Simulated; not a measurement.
**RuC (singlet): correlated methods under varied settings**

Aim: run RuC (singlet) at one geometry under a spread of methods and options, and see what each costs and gives.

Method: the settings change from run to run; program: unnamed code, Gaussian basis.

17 further runs of the same task are left out: 5 for a known fault of the program, 2 that didn't finish, 10 set aside as unsound or not needed.

### Step 1. What is computed

The geometry is a PBE0/def2-TZVP stationary point (not a proven minimum) of the parent state, kept for this charge and spin. No spin-orbit coupling is included. Elements past krypton take def2 core potentials.

2 atoms, charge 0, spin multiplicity 1.

Atoms are counted from 1 here; the program's logs count them from 0.

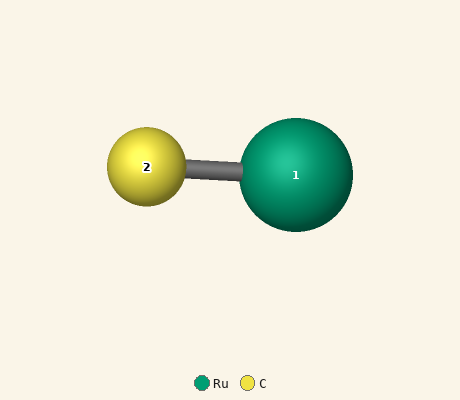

The geometry (ruthenium teal, carbon yellow); atoms are numbered from 1 in the order of the file.

### Step 2. CASSCF(2,2)/def2-SVP

in.yaml reads:

```yaml
crystal:
  periodic: [false, false, false]
  atoms:
    - {symbol: Ru, position_ang: [0.000000, 0.000000, 0.000000]}
    - {symbol: C, position_ang: [0.000000, 0.000000, 1.605400]}
basis:
  gaussian: {orbitals: def2-SVP, fitting: {mean_field: def2-universal-jkfit}}
correlation: {active_space: {window: {electrons: 2, orbitals: 2}}}
```

Launch:

```
$ dft run in.yaml --threads 1 --pin off --events-out ev --progress --plain --max-ram 2393MiB
```

Standard output:

```text
Functional definition: HF
  name "HF"
  cite "Fock, Z. Phys. 61, 126 (1930) doi:10.1007/BF01340294"
  parent pbe
  exchange = exact_x
  correlation = 0
330 factors; integrals over basis functions are off by at most 9.5e-2 eV
mean field evaluation 1: about -3576.8504 eV, gradient 5.9e1 eV
mean field evaluation 2: about -3561.5711 eV, gradient 1.1e2 eV
mean field evaluation 4: about -3584.8026 eV, gradient 4.0e0 eV
mean field evaluation 8: about -3584.8632 eV, gradient 2.7e-6 eV
mean field evaluation 16: about -3583.0211 eV, gradient 1.3e0 eV
mean field evaluation 32: about -3584.8623 eV, gradient 5.0e-1 eV
mean field -3584.86315720 eV, -131.7412911195 hartree, gradient 2.7e-6 eV, S^2 0.000000; 2 other end points of the search recorded, 0 dependent functions left out
reference -3584.86315720 eV, -131.7412911195 hartree; 11, 11 occupied and 34, 34 virtual orbitals, 330 factors
state -3585.80755266 eV, -131.7759970125 hartree
Total energy: -3585.80755266 eV, -131.7759970125 hartree
```

It took 1.2 s on 1 thread of Arm Neoverse V1, shared host.

From the report: 4 determinants; active occupations 1.89, 0.11.

### Step 3. MP2 on UHF/def2-SVP

Changes to in.yaml since step 2:

```diff
@@ -7,2 +7,3 @@
   gaussian: {orbitals: def2-SVP, fitting: {mean_field: def2-universal-jkfit}}
-correlation: {active_space: {window: {electrons: 2, orbitals: 2}}}
+magnetization: {spin_polarized: true, initial_magnetization: 0}
+correlation: {method: mp2, electrons: outside_noble_gas}
```

Launched as before.

Standard output:

```text
Functional definition: HF
  name "HF"
  cite "Fock, Z. Phys. 61, 126 (1930) doi:10.1007/BF01340294"
  parent pbe
  exchange = exact_x
  correlation = 0
330 factors; integrals over basis functions are off by at most 9.5e-2 eV
mean field evaluation 1: about -3576.8504 eV, gradient 4.2e1 eV
mean field evaluation 2: about -3561.5711 eV, gradient 7.7e1 eV
mean field evaluation 4: about -3584.8026 eV, gradient 2.8e0 eV
mean field evaluation 8: about -3584.8632 eV, gradient 2.2e-6 eV
mean field evaluation 16: about -3585.1751 eV, gradient 3.2e-1 eV
mean field evaluation 32: about -3584.9059 eV, gradient 7.0e-1 eV
mean field evaluation 64: about -3584.3360 eV, gradient 2.5e-2 eV
mean field evaluation 96: about -3576.8592 eV, gradient 2.1e1 eV
mean field evaluation 128: about -3579.7606 eV, gradient 1.7e0 eV
mean field evaluation 160: about -3585.7530 eV, gradient 1.8e0 eV
mean field evaluation 192: about -3585.1793 eV, gradient 6.1e-4 eV
mean field evaluation 224: about -3584.7465 eV, gradient 7.7e-1 eV
mean field evaluation 256: about -3585.1321 eV, gradient 4.0e0 eV
mean field evaluation 288: about -3585.1817 eV, gradient 8.7e-2 eV
mean field evaluation 320: about -3584.3128 eV, gradient 2.5e0 eV
mean field evaluation 352: about -3584.8632 eV, gradient 1.5e-5 eV
mean field -3585.91807315 eV, -131.7800585657 hartree, gradient 2.0e-6 eV, S^2 1.912175; 31 other end points of the search recorded, 0 dependent functions left out
5 core orbitals not correlated: weight in the atoms' cores, before any rotation towards them, 0.992 or more for the frozen orbitals, at most 0.005 for the correlated occupied ones
reference -3585.91807315 eV, -131.7800585657 hartree; 6, 6 occupied and 34, 34 virtual orbitals, 330 factors
second order -8.29246353 eV of doubles, -0.00000000 eV of singles
Total energy: -3594.21053668 eV, -132.0848009795 hartree
```

Run time: 5 s. Hardware: 1 thread of Arm Neoverse V1, shared host.

From the report: ⟨S²⟩ of the determinant 1.912 (pure singlet: 0.00). The determinant is far from a pure spin state, so its energy mixes those of several spin states (harmless only where they are near-degenerate, as at dissociation).

### Step 4. CCSD on UHF/def2-SVP

Changes to in.yaml since step 3:

```diff
@@ -8,2 +8,4 @@
 magnetization: {spin_polarized: true, initial_magnetization: 0}
-correlation: {method: mp2, electrons: outside_noble_gas}
+correlation: {method: ccsd, electrons: valence}
+scf: {lower_state_search: off}
+output: {forces: true}
```

Same command.

Standard output:

```text
Functional definition: HF
  name "HF"
  cite "Fock, Z. Phys. 61, 126 (1930) doi:10.1007/BF01340294"
  parent pbe
  exchange = exact_x
  correlation = 0
these checks for a lower state are left out or cut short: starts, cluster_reference, orbital_swaps, neighbouring_geometries, increment
330 factors; integrals over basis functions are off by at most 9.5e-2 eV
mean field evaluation 1: about -3576.8504 eV, gradient 4.2e1 eV
mean field evaluation 2: about -3561.5711 eV, gradient 7.7e1 eV
mean field evaluation 4: about -3584.8026 eV, gradient 2.8e0 eV
mean field evaluation 8: about -3584.8632 eV, gradient 2.2e-6 eV
mean field evaluation 16: about -3585.1751 eV, gradient 3.2e-1 eV
mean field evaluation 32: about -3584.9059 eV, gradient 7.0e-1 eV
mean field -3585.91807315 eV, -131.7800585657 hartree, gradient 2.2e-6 eV, S^2 1.912175; 3 other end points of the search recorded, 0 dependent functions left out
1 core orbitals not correlated: weight in the atoms' cores, before any rotation towards them, 1.000 or more for the frozen orbitals, at most 0.000 for the correlated occupied ones
reference -3585.91807315 eV, -131.7800585657 hartree; 10, 10 occupied and 34, 34 virtual orbitals, 330 factors
second order -12.48846020 eV of doubles, -0.00000000 eV of singles
cycle   1  -11.48433324 eV  change     1.0e0 eV  update   1.9e-1
cycle   2  -12.33164838 eV  change   -8.5e-1 eV  update   8.2e-2
cycle   3  -12.80273256 eV  change   -4.7e-1 eV  update   7.2e-2
cycle   4  -13.00708766 eV  change   -2.0e-1 eV  update   3.8e-2
cycle   5  -13.07842964 eV  change   -7.1e-2 eV  update   2.0e-2
cycle   6  -13.10731216 eV  change   -2.9e-2 eV  update   7.7e-3
cycle   7  -13.11036453 eV  change   -3.1e-3 eV  update   3.9e-3
cycle   8  -13.11380767 eV  change   -3.4e-3 eV  update   2.0e-3
cycle   9  -13.11422524 eV  change   -4.2e-4 eV  update   1.1e-3
cycle  10  -13.11392219 eV  change    3.0e-4 eV  update   6.9e-4
cycle  11  -13.11459179 eV  change   -6.7e-4 eV  update   4.6e-4
cycle  12  -13.11473578 eV  change   -1.4e-4 eV  update   2.4e-4
cycle  13  -13.11479712 eV  change   -6.1e-5 eV  update   1.4e-4
cycle  14  -13.11463824 eV  change    1.6e-4 eV  update   6.7e-5
cycle  15  -13.11456008 eV  change    7.8e-5 eV  update   3.3e-5
cycle  16  -13.11458129 eV  change   -2.1e-5 eV  update   1.5e-5
cycle  17  -13.11460218 eV  change   -2.1e-5 eV  update   6.7e-6
cycle  18  -13.11460671 eV  change   -4.5e-6 eV  update   2.3e-6
cycle  19  -13.11460859 eV  change   -1.9e-6 eV  update   1.2e-6
cycle  20  -13.11460677 eV  change    1.8e-6 eV  update   6.2e-7
cycle  21  -13.11460577 eV  change    1.0e-6 eV  update   3.1e-7
the calculation of the forces begins
Total energy: -3599.03267892 eV, -132.2620114382 hartree
Atom 0 at     0.000000     0.000000     0.000000 Å, force     0.000000    -0.000000    -0.271228 eV/Å
Atom 1 at     0.000000     0.000000     1.605400 Å, force    -0.000000     0.000000     0.271228 eV/Å
Dipole moment:    -0.000000    -0.000000    -0.337854 e Å
Checks for a lower state left out: starts, cluster_reference, orbital_swaps, neighbouring_geometries, increment
```

Wall time 7.5 s (1 thread of Arm Neoverse V1, shared host).

From the report: ⟨S²⟩ of the determinant 1.912 (pure singlet: 0.00); correlation -13.1146 eV; T1 0.079; largest double amplitude 0.09. The determinant is far from a pure spin state, so its energy mixes those of several spin states (harmless only where they are near-degenerate, as at dissociation).

### Step 5. CASSCF(4,3)/def2-SVP

in.yaml reads:

```yaml
crystal:
  periodic: [false, false, false]
  atoms:
    - {symbol: Ru, position_ang: [0.000000, 0.000000, 0.000000]}
    - {symbol: C, position_ang: [0.000000, 0.000000, 1.605400]}
basis:
  gaussian: {orbitals: def2-SVP}
correlation: {active_space: {window: {electrons: 4, orbitals: 3}}}
output: {forces: true}
```

The command is unchanged.

Standard output:

```text
Functional definition: HF
  name "HF"
  cite "Fock, Z. Phys. 61, 126 (1930) doi:10.1007/BF01340294"
  parent pbe
  exchange = exact_x
  correlation = 0
480 factors; integrals over basis functions are off by at most 9.9e-4 eV
mean field evaluation 1: about -3576.8334 eV, gradient 5.9e1 eV
mean field evaluation 2: about -3576.8503 eV, gradient 5.9e1 eV
mean field evaluation 4: about -3584.6892 eV, gradient 6.8e0 eV
mean field evaluation 8: about -3584.8614 eV, gradient 2.9e-1 eV
mean field evaluation 16: about -3582.7828 eV, gradient 7.6e-1 eV
mean field evaluation 32: about -3582.2497 eV, gradient 9.4e0 eV
mean field -3584.86346934 eV, -131.7413025906 hartree, gradient 8.1e-6 eV, S^2 0.000000; 3 other end points of the search recorded, 0 dependent functions left out
reference -3584.86346934 eV, -131.7413025906 hartree; 11, 11 occupied and 34, 34 virtual orbitals, 480 factors
state -3585.86504683 eV, -131.7781098844 hartree
the calculation of the forces begins
Total energy: -3585.86504683 eV, -131.7781098844 hartree
Atom 0 at     0.000000     0.000000     0.000000 Å, force    -0.000000     0.000000     2.661459 eV/Å
Atom 1 at     0.000000     0.000000     1.605400 Å, force     0.000000    -0.000000    -2.661459 eV/Å
Dipole moment:     0.000000     0.000000    -0.963020 e Å
```

Run time: 1.8 s. Hardware: 1 thread of Arm Neoverse V1, shared host.

From the report: 9 determinants; active occupations 2.00, 1.89, 0.11.

### Step 6. CCSDT/def2-SVP

Changes to in.yaml since step 5:

```diff
@@ -7,3 +7,6 @@
   gaussian: {orbitals: def2-SVP}
-correlation: {active_space: {window: {electrons: 4, orbitals: 3}}}
+magnetization: {spin_polarized: false}
+hamiltonian: {xc: {name: r2SCAN}}
+correlation: {method: ccsdt, electrons: outside_noble_gas}
+scf: {omitted_lower_state_checks: [cluster_reference]}
 output: {forces: true}
```

Launched as before.

Standard output:

```text
Functional definition: r2SCAN
  name "r2SCAN"
  cite "Furness, Kaplan, Ning, Perdew & Sun, J. Phys. Chem. Lett. 11, 8208 (2020) doi:10.1021/acs.jpclett.0c02405"
  cite "Furness, Kaplan, Ning, Perdew & Sun, J. Phys. Chem. Lett. 11, 9248 (2020) doi:10.1021/acs.jpclett.0c03077"
  parent r2scan
  parameter k0 = 0.174
  parameter k1 = 0.065
  parameter a1 = 4.9479
  exchange = r2scan_x(k0 = k0, k1 = k1, a1 = a1)
  correlation = r2scan_c
these checks for a lower state are left out or cut short: cluster_reference
814 factors; integrals over basis functions are off by at most 1.2e-7 eV
mean field evaluation 1: about -3609.5928 eV, gradient 4.2e1 eV
mean field evaluation 2: about -3609.5951 eV, gradient 4.2e1 eV
mean field evaluation 4: about -3600.6247 eV, gradient 7.8e1 eV
mean field evaluation 8: about -3614.1525 eV, gradient 5.0e-1 eV
mean field evaluation 16: about -3614.1526 eV, gradient 1.8e-4 eV
mean field evaluation 32: about -3608.1804 eV, gradient 1.4e-6 eV
mean field evaluation 64: about -3614.1163 eV, gradient 6.2e-1 eV
mean field evaluation 96: about -3613.4485 eV, gradient 7.4e0 eV
mean field evaluation 128: about -3596.8047 eV, gradient 4.8e1 eV
mean field evaluation 160: about -3614.1376 eV, gradient 7.2e-1 eV
mean field -3614.15264366 eV, -132.8176598938 hartree, gradient 2.9e-6 eV, S^2 0.000000; 11 other end points of the search recorded, 0 dependent functions left out; unrestricted orbitals would lower it
5 core orbitals not correlated: weight in the atoms' cores, before any rotation towards them, 0.995 or more for the frozen orbitals, at most 0.003 for the correlated occupied ones
reference -3584.49366842 eV, -131.7277126575 hartree; 6, 6 occupied and 34, 34 virtual orbitals, 814 factors
second order -12.70948100 eV of doubles, -0.21338005 eV of singles
cycle   1  -9.07418383 eV  change     3.8e0 eV  update   2.6e-1
cycle   2  -10.74775229 eV  change    -1.7e0 eV  update   1.9e-1
cycle   3  -10.97348370 eV  change   -2.3e-1 eV  update   3.7e-2
cycle   4  -11.18768873 eV  change   -2.1e-1 eV  update   2.4e-2
cycle   5  -11.20569468 eV  change   -1.8e-2 eV  update   1.2e-2
cycle   6  -11.22766476 eV  change   -2.2e-2 eV  update   7.7e-3
cycle   7  -11.22326357 eV  change    4.4e-3 eV  update   4.9e-3
cycle   8  -11.22636526 eV  change   -3.1e-3 eV  update   3.2e-3
cycle   9  -11.23276419 eV  change   -6.4e-3 eV  update   2.1e-3
cycle  10  -11.23082407 eV  change    1.9e-3 eV  update   1.1e-3
cycle  11  -11.22761781 eV  change    3.2e-3 eV  update   6.5e-4
cycle  12  -11.22977223 eV  change   -2.2e-3 eV  update   3.3e-4
cycle  13  -11.22903321 eV  change    7.4e-4 eV  update   2.1e-4
cycle  14  -11.22922309 eV  change   -1.9e-4 eV  update   8.5e-5
cycle  15  -11.22919913 eV  change    2.4e-5 eV  update   5.2e-5
cycle  16  -11.22923858 eV  change   -3.9e-5 eV  update   2.2e-5
cycle  17  -11.22921473 eV  change    2.4e-5 eV  update   1.1e-5
cycle  18  -11.22921986 eV  change   -5.1e-6 eV  update   6.2e-6
cycle  19  -11.22922592 eV  change   -6.1e-6 eV  update   2.7e-6
cycle  20  -11.22922639 eV  change   -4.7e-7 eV  update   1.6e-6
cycle  21  -11.22922722 eV  change   -8.3e-7 eV  update   1.0e-6
cycle  22  -11.22922651 eV  change    7.1e-7 eV  update   6.2e-7
WARN: the results are in doubt because among natural orbitals full CI differs from the method by -0.132 eV
the calculation of the forces begins
Total energy: -3595.72289493 eV, -132.1403791201 hartree
Atom 0 at     0.000000     0.000000     0.000000 Å, force     0.000000    -0.000000    -0.034619 eV/Å
Atom 1 at     0.000000     0.000000     1.605400 Å, force    -0.000000     0.000000     0.034619 eV/Å
Dipole moment:    -0.000000     0.000000    -0.862375 e Å
In doubt: among natural orbitals full CI differs from the method by -0.132 eV
Checks for a lower state left out: cluster_reference
```

It took 58 s on 1 thread of Arm Neoverse V1, shared host; peak memory 0.33 GiB.

From the report: correlation -11.2292 eV; T1 0.006; largest double amplitude 0.09. The orbitals are Kohn-Sham ones, so correlation energy and T1 don't compare with those on Hartree-Fock orbitals. Mind the lines of doubt at the end of the log.

### Step 7. The runs in one table

 † marks a result that the program doubts.

```csv
level,correlated,functions,energy (eV),time
"CASSCF(2,2)/def2-SVP",,45,-3585.8076,1.2 s
MP2 on UHF/def2-SVP,outside noble gas,45,-3594.2105,5 s
CCSD on UHF/def2-SVP,valence,45,-3599.0327,7.5 s
"CASSCF(4,3)/def2-SVP",,45,-3585.8650,1.8 s
CCSDT/def2-SVP (on r2SCAN orbitals) †,outside noble gas,45,-3595.7229,58 s
```

### Step 8. Summary of results

| quantity | value |
| --- | --- |
| runs | 5 |
| quickest | CASSCF(2,2)/def2-SVP, 1.2 s |
| slowest | CCSDT/def2-SVP (on r2SCAN orbitals) †, 58 s |

In words: Total energies in different bases, with other cores or another treatment of relativity can't be set against each other. CCSDT/def2-SVP (on r2SCAN orbitals) † took 47 times as long as CASSCF(2,2)/def2-SVP; the jobs differ in more than the method.
